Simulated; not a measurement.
# TiHg: field-gradient calculation

The run: field-gradient calculation of TiHg (2 atoms in the cell). Method and program: DFT, LDA, PAW with the program's default frozen-core files, scalar-relativistic, no spin polarisation.

The structure derives from an entry of the Crystallography Open Database. It belongs to a series of runs on one base structure; here: equal xy, yz and zx shear strains of -2 %, PAW files. Figures and captions count atoms from 1; the log counts them from 0 in places.

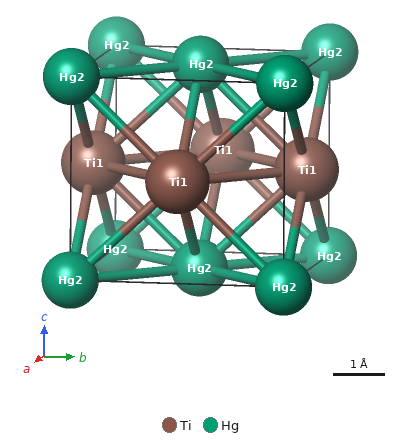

Fig. 1: The structure (ball-and-stick view of the cell 2 times as large as that of the calculation, set on its symmetry axes, seen slightly off an axis; atoms are numbered from 1 in the order of the input). An atom can appear more than once, as a periodic image. Near neighbours in the periodic cell (some may lie outside the picture): Ti has 8 Hg at 2.88 to 2.96 Å and 4 Ti at 3.01 Å; Hg has 4 Hg at 3.01 Å and 8 Ti at 2.88 to 2.96 Å.

### Input file
```yaml
crystal:
  lattice:
    - [3.009, -0.03009, -0.03009]
    - [-0.03009, 3.009, -0.03009]
    - [-0.04041, -0.04041, 4.041]
  atoms:
    - { symbol: Ti, position: [0.5, 0.5, 0.5] }
    - { symbol: Hg, position: [0.0, 0.0, 0.0] }
kpoints:
  mp_grid: { grid: [14, 14, 10] }
scf:
  occupations: { method: fermi_dirac, width: 0.08 }
hamiltonian:
  xc: lda
  pseudopotentials: { kind: paw }
output:
  forces: true
  stress: true
  eigenvalues: true
  efg: { contact_densities: true }
  write_density: true
  write_potential: true
  elf: true
  volumetric_format: npy
```

Hardware: 1 thread of Arm Neoverse V1, 24 GiB of memory available, shared host.

Command:
```bash
dft run input.yaml --threads 1 --pin off --max-ram 3072MiB --backend cpu --events-out ev --progress --plain --runs-dir out
```

### Output
```
Hg: output.efg is read without spin–orbit coupling, which moves field gradients at and beside such atoms by some per cent and up to a factor of two; PAW files take it under magnetization.noncollinear and magnetization.spin_orbit
Engine: dft, aarch64-unknown-linux-gnu
Pseudopotentials: kind: paw
Pseudopotential: Ti, paw, valence charge 12, recommended cutoff 420 eV (normal), Ti.paw
Pseudopotential: Hg, paw, valence charge 20, recommended cutoff 420 eV (normal), Hg.paw
Functional definition: SPW92
  exchange = slater_x
  correlation = pw_c
Crystal: 2 atoms, lattice volume = 36.576 Å³
Basis set: ecut = 420 eV, 701 PW (Γ)
Bands: 20, of which v1, the nominal top of the filled ones, is band 16 counted from 1 (15 counted from 0)
Symmetry: 4 space group operations
Space group: C2/m (ITA 12), of the structure as read, at distance tolerance 3.3e-5 Å
k-points: 534 of 1960
Non-local potential: Ti, projectors of the file, l = 0: 3, l = 1: 2, l = 2: 3, l = 3: 1
Non-local potential: Hg, projectors of the file, l = 0: 3, l = 1: 2, l = 2: 2, l = 3: 1
PAW form: soft (Blöchl's): semilocal exchange-correlation on the pseudo side does not see the compensation charge
PAW frozen core: Ti, regenerated for the run's functional, and the local potential with it (the file was generated under x = pbe(κ = 0.804, μ = 0.2195149727645171), c = pbe(β = 0.06672455060314922))
PAW frozen core: Hg, regenerated for the run's functional, and the local potential with it (the file was generated under x = pbe(κ = 0.804, μ = 0.2195149727645171), c = pbe(β = 0.06672455060314922))
PAW one-centre angular grid: Ti, 590 points (default); XC on 64 Gauss nodes
PAW one-centre angular grid: Hg, 590 points (default); XC on 64 Gauss nodes
Initial density: superposition of atomic densities (neutral atoms: chi_scale 0, normalization atom), corrected by the library's trained network
Initial wavefunctions: pseudopotential atomic-orbital guess
Functional: x = slater, c = lda
SCF iter   1: F=—  HF=-15973.068227 eV  |F-HF|=—  |Δ(HF+E_count)|=         —  Δρ=7.27e-3  dr2=1.43e-2  ethr=1.77e-3  ⟨swp⟩=4.0  Hψ=40452  notcnv=0
preconditioner: auto → Kerker (q_TF=auto, 2.668 Å⁻¹)  [metal: Δε(μ)=0.005 eV  Ē_g=7.405 eV  σ=0.080 eV  W_gap=0.01  n_scr=14 (ndim 8)  ℏωp=24.6 eV  f_vac=0.000  D(μ)=2.73/eV (n_scr^D=28)]
SCF iter   2: F=—  HF=-15973.066221 eV  |F-HF|=—  |Δ(HF+E_count)|=   2.01e-3  Δρ=2.65e-3  dr2=1.26e-3  ethr=4.46e-5  ⟨swp⟩=2.0  Hψ=18066  notcnv=0
SCF iter   3: F=—  HF=-15973.066032 eV  |F-HF|=—  |Δ(HF+E_count)|=   1.90e-4  Δρ=1.12e-3  dr2=3.07e-4  ethr=3.94e-6  ⟨swp⟩=2.7  Hψ=14390  notcnv=0
SCF iter   4: F=—  HF=-15973.065991 eV  |F-HF|=—  |Δ(HF+E_count)|=   4.05e-5  Δρ=2.46e-4  dr2=3.24e-5  ethr=9.58e-7  ⟨swp⟩=1.8  Hψ=11411  notcnv=0
SCF iter   5: F=—  HF=-15973.065980 eV  |F-HF|=—  |Δ(HF+E_count)|=   1.07e-5  Δρ=7.58e-5  dr2=3.06e-6  ethr=1.01e-7  ⟨swp⟩=2.0  Hψ=11904  notcnv=0
SCF iter   6: F=—  HF=-15973.065980 eV  |F-HF|=—  |Δ(HF+E_count)|=   8.31e-7  Δρ=2.48e-5  dr2=3.18e-7  ethr=9.57e-9  ⟨swp⟩=2.0  Hψ=13653  notcnv=0
SCF iter   7: F=-15973.065980 eV  HF=-15973.065980 eV  |F-HF|=3.56e-9  |Δ(HF+E_count)|=   5.12e-8  Δρ=5.43e-6  dr2=9.07e-9  ethr=3.13e-10  ⟨swp⟩=8.2  Hψ=65971  notcnv=0
SCF 1 converged in 7 iterations: F = -15973.065980 eV  dr2 = 9.07e-9
  greatest PAW one-centre occupation: 1.000 electrons in one spin orbital (limit 2), on the Hg atom at site 1 (counted from 0), in its partial waves of l = 0
```

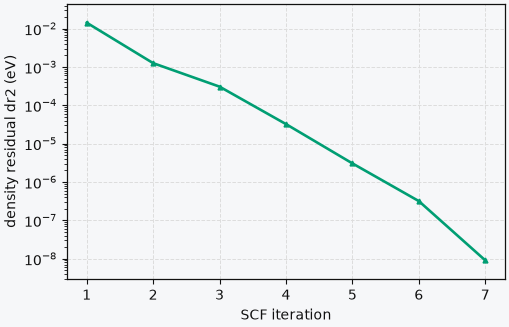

Fig. 2: Convergence of the self-consistent field: density residual dr2 against the SCF iteration. The residual falls at every step.

```
SCF converged after 7 iterations
Free energy (F): -15973.065980 eV
Harris-Foulkes:  -15973.065980 eV  (|F-HF|=3.56e-9)
Internal energy: -15973.009482 eV  (E = F + TS)
E sigma→0 (E₀):  -15973.037731 eV
Entropy (-TS):   -0.056498 eV (-28.249 meV/atom)
Fermi energy:    16.249486 eV
--- Per-component energies (eV) ---
  E_band       = -494.915294
  E_kinetic    = 876.264316
  E_local      = -3142.471269  (includes V_loc(G=0)·N_el)
  E_nonlocal   = 89.859549
  E_hartree    = 1341.372315
  E_xc         = -317.139654
  E_vxc        = -385.635249  (∫ρ·V_xc dr)
  E_paw        = -10651.977564  (= ΣΔE_a)
  E_vpaw       = -615.675771  (= ΣTr[D̂ρ^β])
  E_aug_tail   = 0.000943  (compensation charges beyond the density's cutoff)
  E_ewald      = -4169.820161
  E_core_change = 0.902043  (= ΣΔE_core)
  E_smearing   = -0.056498  (= −TS)
  E_closure    = 0.000000  (closes the sum)
  Σ components = -15973.065980   (vs F -15973.065980, Δ=0.00e0)
--- Forces (eV/Å), atoms counted from 1 ---
  atom   1  Ti     0.00000000     0.00000000    -0.00000000
  atom   2  Hg    -0.00000000     0.00000000     0.00000000
  max |Σ_I F_I| component: 1.18e-29 eV/Å
--- Stress (GPa, compression-positive) ---
       -6.750095       0.761518       1.574785
        0.761518      -6.750095       1.574785
        1.574784       1.574784      -6.020744
  P = ⅓ Tr σ = -6.5070 GPa (-65.070 kbar)
--- PAW observables at the nuclei: V_zz in 10²¹ V/m², potentials from the cell's mean, atoms counted from 1 ---
  atom   1  Ti V_zz =    +2.857871   η = 0.1096   by run symmetry: allowed
            electrostatic potential = -2535.463325 V   contact ρ = 56417.379606 e/Å³
  atom   2  Hg V_zz =   -20.296553   η = 0.0978   by run symmetry: allowed
            electrostatic potential = -16796.105954 V   contact ρ = 14075573.531416 e/Å³
--- Band table (eV; the first three rows and the last of 534) ---
  k-point 0: bands = ["-99.3374", "-47.6065", "-47.5825", "-47.5773", "-40.2297", "-16.9217", "-16.5917", "-16.5845", "6.8473", "7.7086", "8.1977", "9.2333", "9.2970", "9.7515", "15.8011", "15.9531", "17.4992", "18.1780", "18.2058", "18.6937"]
  k-point 1: bands = ["-99.3374", "-47.6066", "-47.5826", "-47.5773", "-40.2295", "-16.9236", "-16.5917", "-16.5846", "6.9189", "7.7156", "8.2613", "9.2392", "9.3002", "9.7532", "15.5909", "15.7726", "17.3354", "18.0976", "18.1153", "18.6864"]
  k-point 2: bands = ["-99.3374", "-47.6068", "-47.5826", "-47.5773", "-40.2291", "-16.9286", "-16.5919", "-16.5847", "7.1038", "7.7340", "8.4691", "9.2550", "9.3086", "9.7577", "14.5967", "15.6986", "17.1412", "17.8948", "17.9016", "18.6677"]
  k-point 533: bands = ["-99.3350", "-47.6296", "-47.6207", "-47.5940", "-40.1732", "-16.8782", "-16.8242", "-16.8203", "7.8887", "8.4182", "8.4371", "9.5701", "10.4716", "14.1749", "14.4758", "14.6145", "17.3998", "17.8206", "19.4396", "21.8884"]
```

### File rho_z.tsv
```
# z_ang	rho[e/angstrom^3]
# format = dft-planar-average/11
# lattice	3.009000000	-0.030090000	-0.030090000
# lattice	-0.030090000	3.009000000	-0.030090000
# lattice	-0.040410000	-0.040410000	4.041000000
# sites	2
# site	22	1.469250000	1.469250000	1.990410000
# site	80	0.000000000	0.000000000	0.000000000
0.000000	2.052303e0
0.134713	1.945035e0
0.269427	1.660579e0
0.404140	1.285604e0
0.538854	9.120594e-1
0.673567	6.069249e-1
0.808281	4.029797e-1
0.942994	2.969173e-1
1.077708	2.564957e-1
1.212421	2.653819e-1
1.347135	3.458929e-1
1.481848	5.200181e-1
1.616562	7.666787e-1
1.751275	1.015617e0
1.885989	1.190755e0
2.020702	1.252187e0
2.155416	1.190755e0
2.290129	1.015617e0
2.424842	7.666787e-1
2.559556	5.200181e-1
2.694269	3.458929e-1
2.828983	2.653819e-1
2.963696	2.564957e-1
3.098410	2.969173e-1
3.233123	4.029797e-1
3.367837	6.069249e-1
3.502550	9.120594e-1
3.637264	1.285604e0
3.771977	1.660579e0
3.906691	1.945035e0
```

### File v_z.tsv
```
# z_ang	v_es[eV]	v_tot[eV]
# format = dft-planar-average/11
# xc	lda
# density_cutoff_ev	1680
# datasets	Ti=:simpson_from_first_knot:soft:shift=-1856575	Hg=:simpson_from_first_knot:soft:shift=-2330627
# lattice	3.009000000	-0.030090000	-0.030090000
# lattice	-0.030090000	3.009000000	-0.030090000
# lattice	-0.040410000	-0.040410000	4.041000000
# sites	2
# site	22	1.469250000	1.469250000	1.990410000
# site	80	0.000000000	0.000000000	0.000000000
0.000000	3.046086e0	-1.144472e1
0.134713	3.315582e0	-1.103700e1
0.269427	4.143571e0	-9.809175e0
0.404140	5.575373e0	-7.765165e0
0.538854	7.591655e0	-5.007793e0
0.673567	9.995582e0	-1.834754e0
0.808281	1.230265e1	1.169532e0
0.942994	1.386556e1	3.259238e0
1.077708	1.416688e1	3.828505e0
1.212421	1.327410e1	2.907258e0
1.347135	1.173777e1	1.088336e0
1.481848	1.003041e1	-1.046637e0
1.616562	8.484124e0	-3.034820e0
1.751275	7.290061e0	-4.582551e0
1.885989	6.542174e0	-5.545617e0
2.020702	6.285672e0	-5.872283e0
2.155416	6.542174e0	-5.545617e0
2.290129	7.290061e0	-4.582551e0
2.424842	8.484124e0	-3.034820e0
2.559556	1.003041e1	-1.046637e0
2.694269	1.173777e1	1.088336e0
2.828983	1.327410e1	2.907258e0
2.963696	1.416688e1	3.828505e0
3.098410	1.386556e1	3.259238e0
3.233123	1.230265e1	1.169532e0
3.367837	9.995582e0	-1.834754e0
3.502550	7.591655e0	-5.007793e0
3.637264	5.575373e0	-7.765165e0
3.771977	4.143571e0	-9.809175e0
3.906691	3.315582e0	-1.103700e1
```

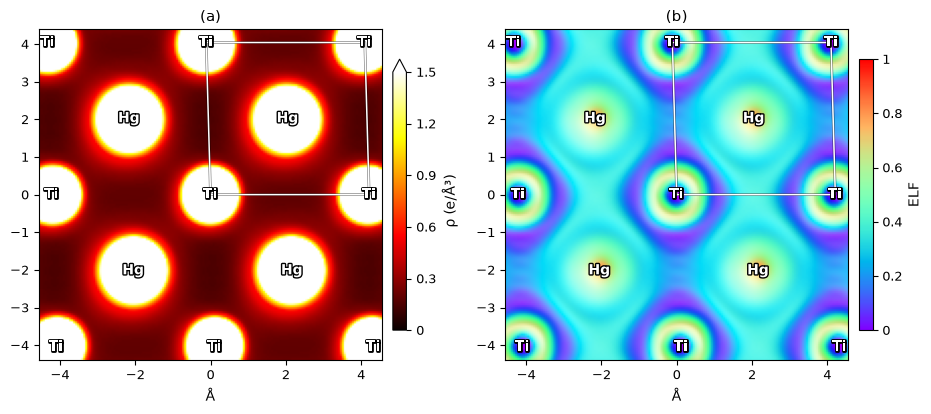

Fig. 3: (a) valence charge density (pseudo); (b) ELF on the (010) plane of the conventional cell. Atoms in the plane: Ti and Hg. Ti–Hg (2.88 Å): the density is about 0.25 e/Å³ at the midpoint, with its minimum of 0.22 e/Å³ about 1.3 Å from Ti; the ELF is about 0.30 at the midpoint; no shared electron pair. Ti–Hg (2.96 Å): the density is about 0.22 e/Å³ at the midpoint, with its minimum of 0.19 e/Å³ about 1.3 Å from Ti; the ELF is about 0.30 at the midpoint; no localised pair between them. Away from the nuclei the density in this plane falls to 0.1 e/Å³ at its lowest. The strong features right at Ti and Hg lie inside the PAW spheres (semicore, d or f shells) and say nothing about bonding. Core electrons are frozen (PAW), so the fields are smoothed inside the atomic spheres.

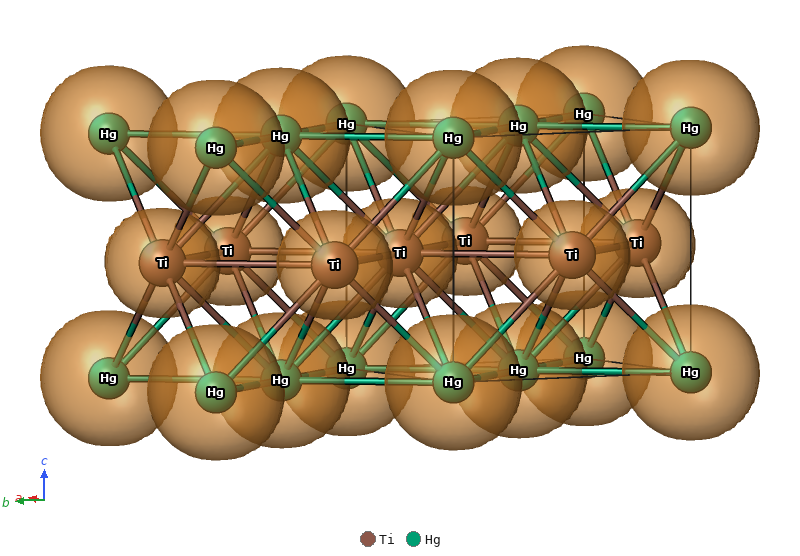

Fig. 4: Isosurface of the valence pseudo-density at 0.5 e/Å³ (orange), seen at an oblique angle. Sticks mark near contacts. The outline is the cell set on symmetry axes. At this value the density breaks into separate islands; it holds about 80 % of the electrons treated as valence (semicore included). It is pinched off along the Ti–Hg (2.88 Å), Ti–Ti (3.01 Å), Hg–Hg (3.01 Å) and Ti–Hg (2.95 Å) contacts. On the grid the lowest density along these lines, outside the cores, is 0.22 e/Å³ (Ti–Hg, 2.88 Å), 0.17 e/Å³ (Ti–Ti, 3.01 Å), 0.25 e/Å³ (Hg–Hg, 3.01 Å) and 0.2 e/Å³ (Ti–Hg, 2.95 Å).

### Results in brief

```tsv
quantity	value
outcome	converged
space group (tolerance 0.01 Å)	C2/m (12)
electrons treated	32
free energy	−15973.0660 eV
Fermi energy	16.249 eV
pressure	−6.51 GPa
field gradient V_zz (10²¹ V/m²)	Ti 2.86, Hg −20.30
largest force (length of the vector)	under 0.001 eV/Å
wall time	28 s
peak memory	0.59 GiB
```

### Notes

The program warns: the field gradients leave out spin–orbit coupling. Spin–orbit coupling is left out, which matters for Hg. The cell is under a tension of 6.5 GPa at this level, so it is not at its equilibrium volume.
